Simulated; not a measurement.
# CH7AlSi: one molecule under many settings

How do the results and run time of CH7AlSi respond when the settings are drawn wide?

The runs use an electronic-structure code, Gaussian basis; the settings change from run to run.

## Step 1: The relaxed structure

The geometry comes from an earlier relaxation with PBE0-D4 in a triple-zeta def2 set; it is a stationary point, not always the lowest conformer.

10 atoms, charge 0, spin multiplicity 1.

Atoms are counted from 1 here; the program's logs count them from 0.

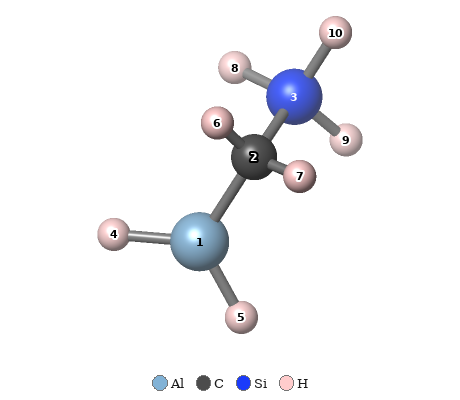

The structure; aluminium light blue, carbon dark grey, silicon blue, hydrogen pink; atoms are numbered from 1 in the order of the file.

## Step 2: BLYP/aug-cc-pVTZ

Set apart from the defaults: multiplicity 3, D4 dispersion, the search for lower states set to off.

Contents of in.yaml:

```yaml
crystal:
  periodic: [false, false, false]
  atoms:
    - {symbol: Al, position_ang: [-1.415002, 0.743563, -0.797575]}
    - {symbol: C, position_ang: [0.370920, -0.029252, -0.702709]}
    - {symbol: Si, position_ang: [0.872371, -0.557186, 1.015802]}
    - {symbol: H, position_ang: [-2.669285, -0.194132, -1.057240]}
    - {symbol: H, position_ang: [-1.611835, 2.306245, -0.599579]}
    - {symbol: H, position_ang: [0.425600, -0.911184, -1.350980]}
    - {symbol: H, position_ang: [1.107934, 0.701421, -1.054786]}
    - {symbol: H, position_ang: [-0.080676, -1.573441, 1.544325]}
    - {symbol: H, position_ang: [0.843650, 0.607636, 1.944649]}
    - {symbol: H, position_ang: [2.239424, -1.144870, 1.061094]}
basis:
  gaussian: {orbitals: aug-cc-pVTZ}
magnetization: {spin_polarized: true, initial_magnetization: 2}
hamiltonian: {xc: {name: BLYP}, dispersion: d4}
scf: {lower_state_search: off}
output: {forces: true}
```

Launch:

```console
> dft run in.yaml --threads 2 --pin off --events-out ev --progress --plain --max-ram 4352MiB
```

What it wrote, cut to the lines that bear on the results:

```text
Functional definition: BLYP
  name "BLYP"
  cite "Becke, Phys. Rev. A 38, 3098 (1988) doi:10.1103/PhysRevA.38.3098"
  cite "Lee, Yang & Parr, Phys. Rev. B 37, 785 (1988) doi:10.1103/PhysRevB.37.785"
[...]
1331 factors; their error is unknown
[...]
mean field -15620.62841764 eV, -574.0475063062 hartree, gradient 3.4e-6 eV, S^2 2.003315; 0 other end points of the search recorded, 0 dependent functions left out
[...]
reference -15620.62894748 eV, -574.0475257773 hartree; 21, 19 occupied and 286, 288 virtual orbitals, 1331 factors
Total energy: -15621.02848287 eV, -574.0622084320 hartree
Atom 0 at    -1.415002     0.743563    -0.797575 Å, force    -2.174804     0.924402    -0.028742 eV/Å
Atom 1 at     0.370920    -0.029252    -0.702709 Å, force     2.920413    -1.211376    -0.133455 eV/Å
Atom 2 at     0.872371    -0.557186     1.015802 Å, force    -1.257775     0.272599     1.418249 eV/Å
Atom 3 at    -2.669285    -0.194132    -1.057240 Å, force     0.062788    -0.602640    -0.077260 eV/Å
Atom 4 at    -1.611835     2.306245    -0.599579 Å, force     0.474834     0.371586     0.101057 eV/Å
Atom 5 at     0.425600    -0.911184    -1.350980 Å, force    -0.394654     0.157139    -0.397502 eV/Å
Atom 6 at     1.107934     0.701421    -1.054786 Å, force    -0.336891     0.293940    -0.372169 eV/Å
Atom 7 at    -0.080676    -1.573441     1.544325 Å, force     0.086980    -0.057254    -0.080409 eV/Å
Atom 8 at     0.843650     0.607636     1.944649 Å, force     0.111274     0.000821    -0.069810 eV/Å
Atom 9 at     2.239424    -1.144870     1.061094 Å, force     0.507835    -0.149218    -0.359958 eV/Å
Dipole moment:     0.672166    -0.287127     0.015392 e Å
Checks for a lower state left out: stability, starts, cluster_reference, orbital_swaps, neighbouring_geometries, increment
```

Run time: 6 s. Hardware: 2 threads of Intel Xeon 6975P-C, shared host; peak memory 0.51 GiB.

Largest force 3.164 eV/Å, dipole 3.51 D, ⟨S²⟩ 2.003.

## Step 3: r2SCAN50/def2-SVPD

Options: charge +1, multiplicity 2, D3(BJ) dispersion, the search for lower states set to light.

in.yaml: that of step 2 with these lines changed.

```diff
@@ -14,6 +14,7 @@
 basis:
-  gaussian: {orbitals: aug-cc-pVTZ}
-magnetization: {spin_polarized: true, initial_magnetization: 2}
-hamiltonian: {xc: {name: BLYP}, dispersion: d4}
-scf: {lower_state_search: off}
+  gaussian: {orbitals: def2-SVPD}
+total_charge: 1
+magnetization: {spin_polarized: true, initial_magnetization: 1}
+hamiltonian: {xc: {name: r2SCAN50}, dispersion: d3bj}
+scf: {lower_state_search: light}
 output: {forces: true}
```

The command is unchanged.

What it wrote, cut to the lines that bear on the results:

```text
Warning: the engine holds no damping parameters fitted to this dispersion correction and functional, so the run takes those fitted to r2scan50 beside the three-body term, which d3bj leaves out (hamiltonian.dispersion, under Limitations)
Functional definition: r2SCAN50
  name "r2SCAN50"
  cite "Bursch, Neugebauer, Ehlert & Grimme, J. Chem. Phys. 156, 134105 (2022) doi:10.1063/5.0086040"
  cite "Furness, Kaplan, Ning, Perdew & Sun, J. Phys. Chem. Lett. 11, 8208 (2020) doi:10.1021/acs.jpclett.0c02405"
  cite "Furness, Kaplan, Ning, Perdew & Sun, J. Phys. Chem. Lett. 11, 9248 (2020) doi:10.1021/acs.jpclett.0c03077"
  parent r2scan
[...]
1199 factors; integrals over basis functions are off by at most 9.7e-4 eV
[...]
mean field -15607.07646916 eV, -573.5494813851 hartree, gradient 3.8e-5 eV, S^2 0.767253; 4 other end points of the search recorded, 0 dependent functions left out
[...]
reference -15607.07648039 eV, -573.5494817978 hartree; 20, 19 occupied and 104, 105 virtual orbitals, 1199 factors
Total energy: -15607.14645952 eV, -573.5520534834 hartree
Atom 0 at    -1.415002     0.743563    -0.797575 Å, force    -2.688514     1.113143     0.124184 eV/Å
Atom 1 at     0.370920    -0.029252    -0.702709 Å, force     3.331414    -1.308585    -0.547140 eV/Å
Atom 2 at     0.872371    -0.557186     1.015802 Å, force    -1.051266    -0.040654     2.648121 eV/Å
Atom 3 at    -2.669285    -0.194132    -1.057240 Å, force     0.607205    -0.318963    -0.017976 eV/Å
Atom 4 at    -1.611835     2.306245    -0.599579 Å, force     0.653234    -0.210544     0.001919 eV/Å
Atom 5 at     0.425600    -0.911184    -1.350980 Å, force    -0.603443     0.166425    -0.400419 eV/Å
Atom 6 at     1.107934     0.701421    -1.054786 Å, force    -0.489800     0.434080    -0.350968 eV/Å
Atom 7 at    -0.080676    -1.573441     1.544325 Å, force     0.102673     0.154310    -0.303875 eV/Å
Atom 8 at     0.843650     0.607636     1.944649 Å, force     0.003254    -0.079850    -0.347031 eV/Å
Atom 9 at     2.239424    -1.144870     1.061094 Å, force     0.135242     0.090637    -0.806814 eV/Å
Dipole moment:     0.046437     0.060411    -0.435492 e Å
```

Run time: 8.5 s. Hardware: 2 threads of Intel Xeon 6975P-C, shared host; peak memory 0.41 GiB.

Largest force 3.621 eV/Å, ⟨S²⟩ 0.767.

## Step 4: BHLYP/6-31++G**

Set apart from the defaults: finite nuclei.

in.yaml: that of step 3 with these lines changed.

```diff
@@ -14,7 +14,4 @@
 basis:
-  gaussian: {orbitals: def2-SVPD}
-total_charge: 1
-magnetization: {spin_polarized: true, initial_magnetization: 1}
-hamiltonian: {xc: {name: r2SCAN50}, dispersion: d3bj}
-scf: {lower_state_search: light}
+  gaussian: {orbitals: "6-31++G**", nuclear_model: gaussian}
+hamiltonian: {xc: {name: BHLYP}}
 output: {forces: true}
```

The command is unchanged.

What it wrote, cut to the lines that bear on the results:

```text
Functional definition: BHLYP
  name "BHLYP"
  cite "Becke, J. Chem. Phys. 98, 1372 (1993) doi:10.1063/1.464304"
  cite "Becke, Phys. Rev. A 38, 3098 (1988) doi:10.1103/PhysRevA.38.3098"
  cite "Lee, Yang & Parr, Phys. Rev. B 37, 785 (1988) doi:10.1103/PhysRevB.37.785"
[...]
940 factors; integrals over basis functions are off by at most 1.5e-3 eV
[...]
mean field -15623.92540322 eV, -574.1686682914 hartree, gradient 6.0e-5 eV, S^2 0.000000; 0 other end points of the search recorded, 0 dependent functions left out
[...]
reference -15623.92565289 eV, -574.1686774665 hartree; 20, 20 occupied and 87, 87 virtual orbitals, 940 factors
Total energy: -15623.92565289 eV, -574.1686774665 hartree
Atom 0 at    -1.415002     0.743563    -0.797575 Å, force    -0.160191     0.077919    -0.055159 eV/Å
Atom 1 at     0.370920    -0.029252    -0.702709 Å, force     0.123344    -0.022821    -0.160536 eV/Å
Atom 2 at     0.872371    -0.557186     1.015802 Å, force     0.112099    -0.099012     0.280725 eV/Å
Atom 3 at    -2.669285    -0.194132    -1.057240 Å, force     0.096524     0.089127     0.024547 eV/Å
Atom 4 at    -1.611835     2.306245    -0.599579 Å, force     0.002763    -0.132643    -0.015987 eV/Å
Atom 5 at     0.425600    -0.911184    -1.350980 Å, force     0.005396     0.173509     0.083865 eV/Å
Atom 6 at     1.107934     0.701421    -1.054786 Å, force    -0.128070    -0.141783     0.025961 eV/Å
Atom 7 at    -0.080676    -1.573441     1.544325 Å, force     0.129155     0.134854    -0.064126 eV/Å
Atom 8 at     0.843650     0.607636     1.944649 Å, force     0.004881    -0.158234    -0.117927 eV/Å
Atom 9 at     2.239424    -1.144870     1.061094 Å, force    -0.185901     0.079085    -0.001362 eV/Å
Dipole moment:     0.088939    -0.004176    -0.182012 e Å
```

Run time: 1.4 s. Hardware: 2 threads of Intel Xeon 6975P-C, shared host.

Largest force 0.318 eV/Å, dipole 0.97 D.

## Step 5: wB97M-V/6-31G

in.yaml: that of step 4 with these lines changed.

```diff
@@ -14,4 +14,3 @@
 basis:
-  gaussian: {orbitals: "6-31++G**", nuclear_model: gaussian}
-hamiltonian: {xc: {name: BHLYP}}
-output: {forces: true}
+  gaussian: {orbitals: 6-31G}
+hamiltonian: {xc: {name: wB97M-V}}
```

The command is unchanged.

What it wrote, cut to the lines that bear on the results:

```text
Functional definition: wB97M-V
  name "wB97M-V"
  cite "Mardirossian & Head-Gordon, J. Chem. Phys. 144, 214110 (2016) doi:10.1063/1.4952647"
  cite "Becke, J. Chem. Phys. 107, 8554 (1997) doi:10.1063/1.475007"
  cite "Vydrov & Van Voorhis, J. Chem. Phys. 133, 244103 (2010) doi:10.1063/1.3521275"
  # Of w^i u^j: cxij and so on, Table III.
[...]
  gx(w, u) = 1 - cx + cx01*u + cx10*w
  gss(w, u) = css00 + css04*u^4 + css10*w + css20*w^2 + css43*w^4*u^3
  gos(w, u) = cos00 + cos10*w + (cos20 + cos21*u)*w^2 + (cos60 + cos61*u)*w^6
[...]
      + integral(e_c_pw_mod_opposite_spin*gos(b97_w_opposite, b97_u_opposite)) + vv10(b, c)
629 factors; integrals over basis functions are off by at most 1.8e-4 eV
263 factors; integrals over basis functions are off by at most 5.4e-6 eV
[...]
mean field -15620.53353297 eV, -574.0440193586 hartree, gradient 2.7e-5 eV, S^2 0.000000; 0 other end points of the search recorded, 0 dependent functions left out
reference -15620.53358921 eV, -574.0440214257 hartree; 20, 20 occupied and 29, 29 virtual orbitals, 629 factors
Total energy: -15620.53358921 eV, -574.0440214257 hartree
```

Wall time 2.2 s (2 threads of Intel Xeon 6975P-C, shared host).

## Step 6: revPBE/aug-pcseg-2

This run has coordinates scaled by 1.12, D3(BJ) with three-body dispersion, the search for lower states set to light.

Contents of in.yaml:

```yaml
crystal:
  periodic: [false, false, false]
  atoms:
    - {symbol: Al, position_ang: [-1.584803, 0.832790, -0.893284]}
    - {symbol: C, position_ang: [0.415431, -0.032762, -0.787034]}
    - {symbol: Si, position_ang: [0.977056, -0.624048, 1.137698]}
    - {symbol: H, position_ang: [-2.989600, -0.217428, -1.184109]}
    - {symbol: H, position_ang: [-1.805256, 2.582995, -0.671529]}
    - {symbol: H, position_ang: [0.476672, -1.020526, -1.513098]}
    - {symbol: H, position_ang: [1.240886, 0.785591, -1.181361]}
    - {symbol: H, position_ang: [-0.090358, -1.762254, 1.729644]}
    - {symbol: H, position_ang: [0.944888, 0.680552, 2.178007]}
    - {symbol: H, position_ang: [2.508155, -1.282254, 1.188425]}
basis:
  gaussian: {orbitals: aug-pcseg-2}
hamiltonian: {xc: {name: revPBE}, dispersion: d3bjatm}
scf: {lower_state_search: light}
```

Same command.

What it wrote:

```text
Functional definition: revPBE
  name "revPBE"
  cite "Zhang & Yang, Phys. Rev. Lett. 80, 890 (1998) doi:10.1103/PhysRevLett.80.890"
  cite "Perdew, Burke & Ernzerhof, Phys. Rev. Lett. 77, 3865 (1996) doi:10.1103/PhysRevLett.77.3865"
  parameter kappa = 1.245
  parameter beta = 0.06672455060314922
  exchange = pbe_x(kappa = kappa, mu = beta*pi^2/3)
  correlation = pbe_c(beta = beta)
1281 factors; their error is unknown
mean field evaluation 1: about -15611.0098 eV, gradient 6.3e1 eV
mean field evaluation 2: about -15581.6617 eV, gradient 9.7e1 eV
mean field evaluation 4: about -15621.1163 eV, gradient 6.7e0 eV
mean field evaluation 8: about -15621.2746 eV, gradient 1.7e-1 eV
mean field evaluation 16: about -15621.2432 eV, gradient 1.9e-4 eV
mean field -15621.24324198 eV, -574.0701006839 hartree, gradient 4.2e-5 eV, S^2 0.000000; 0 other end points of the search recorded, 0 dependent functions left out
reference -15621.24333800 eV, -574.0701042123 hartree; 20, 20 occupied and 287, 287 virtual orbitals, 1281 factors
Total energy: -15621.68052801 eV, -574.0861706489 hartree
```

Run time: 2.9 s. Hardware: 2 threads of Intel Xeon 6975P-C, shared host; peak memory 0.44 GiB.

(Continued in part 2 of 2.)
